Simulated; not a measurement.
# Run report: In15P17 (charge +1), single-point calculation (part 1 of 2)

- system: In15P17 (defect cell, 32 atoms in the cell, total charge +1)
- method: DFT, PBE, dispersion d3bjatm, plane waves, PAW, spin-polarised

The structure derives from a Materials Project entry.

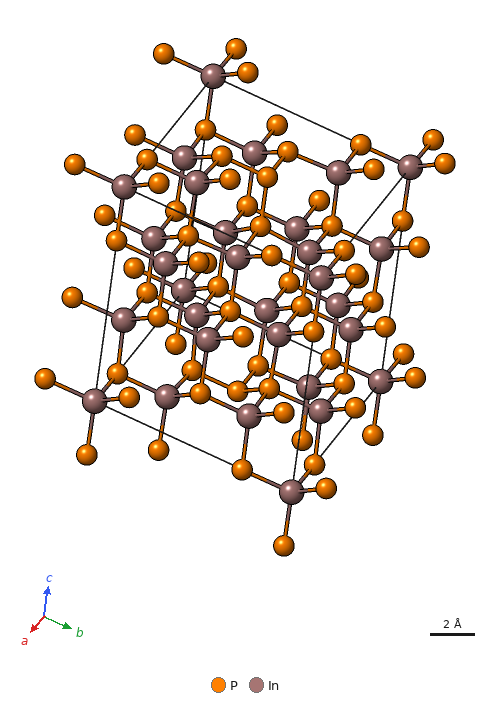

The input geometry (ball-and-stick view of the cell of the calculation, seen at an oblique angle; bonded neighbours outside the cell are drawn too). An atom can appear more than once, as a periodic image. Near neighbours in the periodic cell (some may lie outside the picture): P has 4 P at 2.38 Å; In has 4 P at 2.57 to 2.64 Å; P has 3 In at 2.64 Å and 1 P at 2.38 Å; P has 4 In at 2.57 to 2.60 Å.

### The input
```yaml
crystal:
  lattice:
    - [-5.9597880289, 5.9597880289, 5.9597880289]
    - [5.9597880289, -5.9597880289, 5.9597880289]
    - [5.9597880289, 5.9597880289, -5.9597880289]
  atoms:
    - { symbol: P, position: [0.5, 0.5, 0.0], spin: 0.2 }
    - { symbol: In, position: [0.5, 0.7509681758, 0.7552317693] }
    - { symbol: In, position: [0.5, 0.0, 0.5] }
    - { symbol: In, position: [0.7509681758, 0.2552317693, 0.0] }
    - { symbol: In, position: [0.5, 0.2552317693, 0.2509681758] }
    - { symbol: In, position: [0.7509681758, 0.5, 0.7552317693] }
    - { symbol: In, position: [0.7447682307, 0.7447682307, 0.4957364065] }
    - { symbol: In, position: [0.0, 0.0, 0.0] }
    - { symbol: In, position: [0.7447682307, -0.0042635935, 0.2447682307] }
    - { symbol: In, position: [0.0042635935, 0.2490318242, 0.7490318242] }
    - { symbol: In, position: [0.0, 0.5, 0.5] }
    - { symbol: In, position: [0.2552317693, 0.7509681758, 0.0] }
    - { symbol: In, position: [-0.0042635935, 0.7447682307, 0.2447682307] }
    - { symbol: In, position: [0.2490318242, 0.0042635935, 0.7490318242] }
    - { symbol: In, position: [0.2490318242, 0.2490318242, 0.5042635935] }
    - { symbol: In, position: [0.2552317693, 0.5, 0.2509681758] }
    - { symbol: P, position: [0.2698250969, 0.5, 0.0], spin: 0.2 }
    - { symbol: P, position: [0.2503749144, 0.7531666382, 0.7503749144] }
    - { symbol: P, position: [0.2468333618, -0.0027917237, 0.4972082763] }
    - { symbol: P, position: [0.5, 0.2698250969, 0.0], spin: 0.2 }
    - { symbol: P, position: [0.2503749144, 0.2503749144, 0.2531666382] }
    - { symbol: P, position: [0.5, 0.5, 0.7698250969], spin: 0.2 }
    - { symbol: P, position: [0.5, 0.7496250856, 0.5027917237] }
    - { symbol: P, position: [0.7496250856, 0.0027917237, 0.0] }
    - { symbol: P, position: [0.5, 0.0027917237, 0.2496250856] }
    - { symbol: P, position: [0.7531666382, 0.2503749144, 0.7503749144] }
    - { symbol: P, position: [0.7496250856, 0.5, 0.5027917237] }
    - { symbol: P, position: [0.0027917237, 0.7496250856, 0.0] }
    - { symbol: P, position: [0.7301749031, 0.7301749031, 0.2301749031], spin: 0.2 }
    - { symbol: P, position: [-0.0027917237, -0.0027917237, 0.7468333618] }
    - { symbol: P, position: [-0.0027917237, 0.2468333618, 0.4972082763] }
    - { symbol: P, position: [0.0027917237, 0.5, 0.2496250856] }
  host:
    lattice:
      - [0.0, 2.9798940145, 2.9798940145]
      - [2.9798940145, 0.0, 2.9798940145]
      - [2.9798940145, 2.9798940145, 0.0]
    atoms:
      - { symbol: In, position: [0.0, 0.0, 0.0] }
      - { symbol: P, position: [0.25, 0.25, 0.25] }
total_charge: 1
basis:
  ecutwfc: 420
  xc_grid: 2
kpoints:
  mp_grid: { grid: [2, 2, 2], shift: [0.5, 0.5, 0.5] }
hamiltonian:
  xc: pbe
  dispersion: d3bjatm
scf:
  occupations: { method: tetrahedron }
  n_extra_bands: 1
output:
  forces: true
  eigenvalues: true
magnetization:
  spin_polarized: true
```

Launched with:
```bash
dft run input.yaml --threads 4 --pin off --max-ram 10240MiB --backend cpu --events-out ev --progress --plain --runs-dir out
```

### Log
```
Warning: output.forces, output.stress, relax.cell or npt_langevin: where a Kohn–Sham band that disperses or a degenerate level is filled in part under the method tetrahedron, the forces or the stress that this run publishes need not agree with its energy (scf.occupations.method in the input reference, under Limitations); prefer a smearing scheme for the forces or the stress
Warning: the band count 141 (scf.n_extra_bands) hosts the net moment |M| = 1.0000 μB (N_el = 279) but caps the reachable moment at 2·n_bands − N_el = 3.0000 μB, below the 172 bands that the automatic rule leaves for it — a moment growing past the seed, or the majority channel's smearing tail, pins there with fewer empty majority states than that count leaves; raise or omit scf.n_extra_bands unless the cap is intended
scf.n_extra_bands = 1 over 140 filled bands (N_el = 279.0): the run solves 141 bands
Engine: dft, aarch64-unknown-linux-gnu
Pseudopotentials: kind: paw
Pseudopotential: P, paw, valence charge 5, recommended cutoff 420 eV (normal), P.paw
Pseudopotential: In, paw, valence charge 13, recommended cutoff 420 eV (normal), In.paw
Functional definition: PBE
  parameter kappa = 0.804
  parameter beta = 0.06672455060314922
  exchange = pbe_x(kappa = kappa, mu = beta*pi^2/3)
  correlation = pbe_c(beta = beta)
Crystal: 32 atoms, lattice volume = 846.745 Å³
Basis set: ecut = 420 eV, 16487 PW (Γ), exchange–correlation on 144×144×144 points (8 copies of the dense FFT grid, shifted against one another)
Bands: 141, of which v1, the nominal top of the filled ones, is band 140 counted from 1 (139 counted from 0)
Symmetry: 24 space group operations
Space group: I-43m (ITA 217), of the structure as read, at distance tolerance 9.5e-5 Å
Magnetic group: BNS 217.78 (UNI 1580), of the structure as read, at distance tolerance 9.5e-5 Å
k-points: 2 of 8 (time reversal used)
Non-local potential: P, projectors of the file, l = 0: 2, l = 1: 2, l = 2: 2
Non-local potential: In, projectors of the file, l = 0: 2, l = 1: 2, l = 2: 2, l = 3: 2
PAW form: soft (Blöchl's): semilocal exchange-correlation on the pseudo side does not see the compensation charge
PAW one-centre angular grid: P, 110 points (default); XC on 64 Gauss nodes
PAW one-centre angular grid: In, 590 points (default); XC on 64 Gauss nodes
Initial density: superposition of atomic densities (chi_scale 0.1, normalization cell)
Starting moments: Σ|m| = 1 μB on 5 of 32 sites
Initial wavefunctions: pseudopotential atomic-orbital guess
Functional: x = pbe(κ = 0.804, μ = 0.2195149727645171), c = pbe(β = 0.06672455060314922)
SCF iter   1: F=—  HF=-96840.922945 eV  |F-HF|=—  |Δ(HF+E_count)|=         —  Δρ=1.91e-2 (↑1.87e-2 ↓1.91e-2)  dr2=1.98e1  dr2_m=1.05e-2  M=0.525 μB ∫|m|=0.566 μB  β_m=0.30  ethr=3.10e-3  ⟨swp⟩=7.8  Hψ=2556  notcnv=0
preconditioner: auto → Kerker (q_TF=auto, 2.267 Å⁻¹)  [metal: no gap  n_scr=176 (ndim 8)  ℏωp=21.3 eV  f_vac=0.000]
spin=Collinear: Kerker preconditioning applied to the charge; magnetization (m = ρ↑ − ρ↓) channel mixes plain (no charge-response kernel on spin).
SCF iter   2: F=—  HF=-96838.182317 eV  |F-HF|=—  |Δ(HF+E_count)|=    2.74e0  Δρ=1.43e-2 (↑1.40e-2 ↓1.43e-2)  dr2=1.06e1  dr2_m=6.52e-3  M=0.465 μB ∫|m|=0.504 μB  β_m=0.30  ethr=3.10e-3  ⟨swp⟩=1.0  Hψ=748  notcnv=0
SCF iter   3: F=—  HF=-96835.714597 eV  |F-HF|=—  |Δ(HF+E_count)|=    2.47e0  Δρ=4.02e-3 (↑3.95e-3 ↓4.02e-3)  dr2=6.20e-1  dr2_m=4.68e-3  M=0.368 μB ∫|m|=0.411 μB  β_m=0.30  ethr=3.10e-3  ⟨swp⟩=3.0  Hψ=828  notcnv=0
SCF iter   4: F=—  HF=-96835.637488 eV  |F-HF|=—  |Δ(HF+E_count)|=   7.71e-2  Δρ=2.05e-3 (↑1.99e-3 ↓2.05e-3)  dr2=1.99e-1  dr2_m=2.77e-3  M=0.347 μB ∫|m|=0.384 μB  β_m=0.30  ethr=2.22e-4  ⟨swp⟩=3.5  Hψ=1317  notcnv=0
SCF iter   5: F=—  HF=-96835.694947 eV  |F-HF|=—  |Δ(HF+E_count)|=   5.75e-2  Δρ=1.41e-3 (↑1.40e-3 ↓1.41e-3)  dr2=6.06e-2  dr2_m=1.65e-3  M=0.329 μB ∫|m|=0.361 μB  β_m=0.30  ethr=7.15e-5  ⟨swp⟩=2.2  Hψ=899  notcnv=0
SCF iter   6: F=—  HF=-96835.721956 eV  |F-HF|=—  |Δ(HF+E_count)|=   2.70e-2  Δρ=6.73e-4 (↑6.73e-4 ↓6.34e-4)  dr2=1.20e-2  dr2_m=1.03e-3  M=0.310 μB ∫|m|=0.340 μB  β_m=0.30  ethr=2.17e-5  ⟨swp⟩=3.0  Hψ=1132  notcnv=0
SCF iter   7: F=—  HF=-96835.724656 eV  |F-HF|=—  |Δ(HF+E_count)|=   2.70e-3  Δρ=4.72e-4 (↑4.71e-4 ↓4.72e-4)  dr2=5.21e-3  dr2_m=6.61e-4  M=0.294 μB ∫|m|=0.321 μB  β_m=0.30  ethr=4.29e-6  ⟨swp⟩=2.5  Hψ=776  notcnv=0
Mixer restart at iter 7: flushing history
spin-set hold released at iteration 7 (site moments contracting): the magnetisation degrees of freedom join the quasi-Newton model from the next iteration; the mixer history was flushed
SCF iter   8: F=—  HF=-96835.726062 eV  |F-HF|=—  |Δ(HF+E_count)|=   1.41e-3  Δρ=3.66e-4 (↑3.61e-4 ↓3.66e-4)  dr2=3.27e-3  dr2_m=4.37e-4  M=0.278 μB ∫|m|=0.304 μB  β_m=0.65  ethr=1.87e-6  ⟨swp⟩=2.0  Hψ=569  notcnv=0
SCF iter   9: F=—  HF=-96835.729621 eV  |F-HF|=—  |Δ(HF+E_count)|=   3.56e-3  Δρ=1.10e-4 (↑1.10e-4 ↓1.10e-4)  dr2=4.38e-4  dr2_m=6.43e-5  M=0.209 μB ∫|m|=0.230 μB  β_m=0.82  ethr=1.17e-6  ⟨swp⟩=4.5  Hψ=1378  notcnv=0
SCF iter  10: F=—  HF=-96835.730509 eV  |F-HF|=—  |Δ(HF+E_count)|=   8.88e-4  Δρ=6.36e-5 (↑6.36e-5 ↓5.55e-5)  dr2=6.80e-5  dr2_m=2.25e-5  M=0.146 μB ∫|m|=0.161 μB  β_m=0.91  ethr=1.57e-7  ⟨swp⟩=3.5  Hψ=840  notcnv=0
SCF iter  11: F=—  HF=-96835.730588 eV  |F-HF|=—  |Δ(HF+E_count)|=   7.89e-5  Δρ=3.68e-5 (↑3.68e-5 ↓3.56e-5)  dr2=4.52e-6  dr2_m=9.38e-6  M=0.092 μB ∫|m|=0.101 μB  β_m=0.96  ethr=2.44e-8  ⟨swp⟩=3.8  Hψ=1335  notcnv=0
SCF iter  12: F=—  HF=-96835.730695 eV  |F-HF|=—  |Δ(HF+E_count)|=   1.07e-4  Δρ=2.66e-5 (↑2.66e-5 ↓2.59e-5)  dr2=1.37e-6  dr2_m=5.20e-6  M=0.067 μB ∫|m|=0.074 μB  β_m=0.98  ethr=1.62e-9  ⟨swp⟩=4.5  Hψ=1402  notcnv=0
SCF iter  13: F=—  HF=-96835.730790 eV  |F-HF|=—  |Δ(HF+E_count)|=   9.48e-5  Δρ=1.14e-5 (↑1.08e-5 ↓1.14e-5)  dr2=1.43e-6  dr2_m=8.94e-7  M=0.028 μB ∫|m|=0.031 μB  β_m=0.99  ethr=4.93e-10  ⟨swp⟩=5.0  Hψ=1597  notcnv=0
SCF iter  14: F=—  HF=-96835.730807 eV  |F-HF|=—  |Δ(HF+E_count)|=   1.71e-5  Δρ=3.68e-6 (↑3.56e-6 ↓3.68e-6)  dr2=5.20e-7  dr2_m=7.48e-8  M=0.008 μB ∫|m|=0.009 μB  β_m=0.99  ethr=4.93e-10  ⟨swp⟩=5.0  Hψ=1444  notcnv=0
SCF iter  15: F=—  HF=-96835.730809 eV  |F-HF|=—  |Δ(HF+E_count)|=   1.88e-6  Δρ=1.30e-6 (↑1.16e-6 ↓1.30e-6)  dr2=1.34e-7  dr2_m=2.82e-9  M=0.001 μB ∫|m|=0.002 μB  β_m=1.00  ethr=1.86e-10  ⟨swp⟩=4.0  Hψ=1395  notcnv=0
SCF iter  16: F=-96835.730809 eV  HF=-96835.730809 eV  |F-HF|=1.08e-9  |Δ(HF+E_count)|=   9.91e-8  Δρ=4.47e-7 (↑4.47e-7 ↓4.42e-7)  dr2=8.35e-9  dr2_m=8.68e-11  M=0.000 μB ∫|m|=0.000 μB  ethr=3.58e-11  ⟨swp⟩=4.5  Hψ=1962  notcnv=0
SCF 1 converged in 16 iterations: F = -96835.730809 eV  dr2 = 8.35e-9
  greatest PAW one-centre occupation: 0.981 electrons in one spin orbital (limit 2), on the In atom at site 1 (counted from 0), in its partial waves of l = 2
```

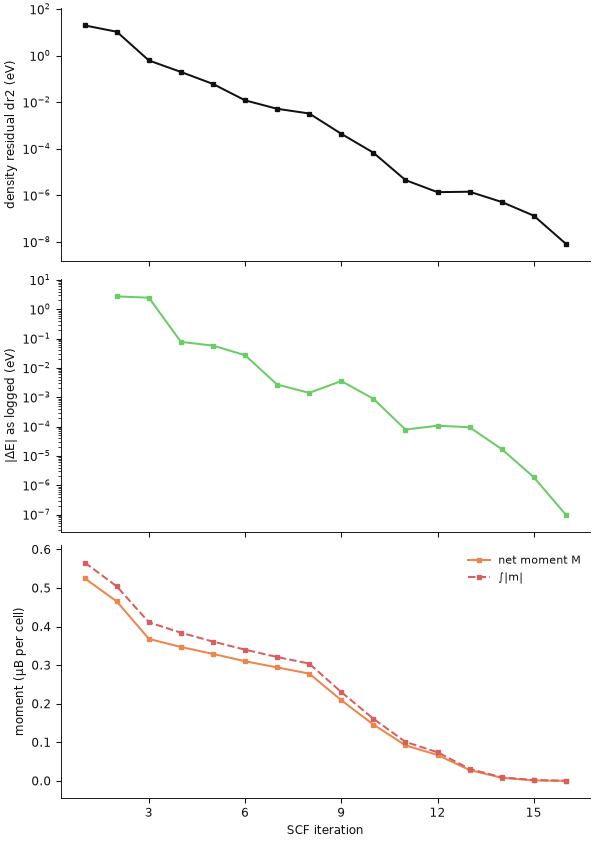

Convergence of the self-consistent field: density residual dr2, size of the energy change and magnetic moment against the SCF iteration. The residual falls almost steadily, with no more than small rises. The net moment goes from 0.5 to 0.0 μB per cell, and ∫|m| falls to zero.

```
WARN: the starting moments were not kept: the SCF closed with an absolute magnetisation of 1.0e-4 μB, where they sum to 1 μB in size (5 sites). That is at most 0.1 of that sum. Measured as dr2_m measures the in/out step, that magnetisation stands 2.6e-10 eV from none, at or under the dr2_threshold of 1.0e-7 eV: it is no larger than a step whose dr2_m would equal this threshold. The system may hold no moment; this SCF shows only that its start led to no more than that. To try another start: raise the starting moments (crystal.atoms[].spin, magnetization.per_species, magnetization.initial_magnetization, or on a non-collinear deck that types none of these the spinor_matrix: blocks that start its atoms; where the total moment is fixed, keep their sum and leave initial_magnetization as it is; typed ones take the place of any that the run laid by itself, positive ones on a crystal's lanthanoids without a Hubbard term where scf.initial_density.shell_occupations: [] is typed) or, if the notice of its spin-set hold's release reads "site moments contracting" or "site moments show no strong build", lengthen the hold (scf.mixing.spin_hold: { on: { confirm: 4 } }). Each may lead to a state that holds a moment. A second SCF, from the converged charge density, with the starting moments and any scf.initial_density.shell_occupations laid on it anew, would have followed, and was not run: the deck does not ask for one (magnetization.retry_lost_moments is false, the default). To let it run, set magnetization.retry_lost_moments: true and run the deck again, where that key's refused combinations let it; where memory then withholds it, that run's warning says so.
this state was not tested for a lower state beside it, because cold or Methfessel-Paxton smearing, or corrected tetrahedra, fill the levels in a way that the test cannot read (fill_not_monotonic; see scf.lower_state_search)
SCF converged after 16 iterations
Magnetization: 0.0001 μB (139.5000 up, 139.5000 down)
Absolute magnetization: 0.0001 μB (∫|ρ↑−ρ↓|, with the PAW one-centre terms)
Spin contamination: 0.0000 ħ² per cell (⟨S²⟩ above its minimum at these occupations)
Per-site moments (μB) at R_I (Å): [(8.806761861160249e-6, 0.980106710635642), (1.7263278729469473e-7, 1.0594516575786945), (3.749634734954786e-7, 1.0701414525586002), (1.726327873549019e-7, 1.0594516575786945), (1.726327874226738e-7, 1.0594516575786945), (1.7263278738754886e-7, 1.0594516575786945), (1.7263278738245452e-7, 1.0594516575786947), (3.7496347346008306e-7, 1.0701414525586004), (1.7263278739045702e-7, 1.0594516575786939), (1.7263278735536222e-7, 1.0594516575786945), (3.749634733280868e-7, 1.0701414525586002), (1.726327872811536e-7, 1.0594516575786945), (1.7263278727194798e-7, 1.0594516575786939), (1.7263278732079073e-7, 1.0594516575786945), (1.7263278753493254e-7, 1.059451657578694), (1.7263278741873257e-7, 1.0594516575786945), (6.608577147629478e-6, 0.980106710635642), (9.672409514750572e-7, 1.0594516575786945), (9.672409514188477e-7, 1.059451657578694), (6.608577147678153e-6, 0.980106710635642), (9.672409514200174e-7, 1.0594516575786945), (6.608577147745549e-6, 0.980106710635642), (9.672409514251005e-7, 1.0594516575786947), (9.672409513996319e-7, 1.0594516575786945), (9.67240951384011e-7, 1.0594516575786939), (9.672409514435819e-7, 1.0594516575786945), (9.67240951416594e-7, 1.0594516575786947), (9.672409514277095e-7, 1.0594516575786945), (6.608577147625352e-6, 0.980106710635642), (9.672409513640082e-7, 1.0594516575786945), (9.672409514940555e-7, 1.059451657578694), (9.67240951419158e-7, 1.0594516575786939)]
Free energy (F): -96835.730809 eV
Harris-Foulkes:  -96835.730809 eV  (|F-HF|=1.08e-9)
```

Cost: a run of the calculation behind this (32 atoms in its input) took 79 s (wall time) on 4 threads of Arm Neoverse V2, with a peak memory of 4 GiB. The machine was shared, so the time is rough. The program was a development build.
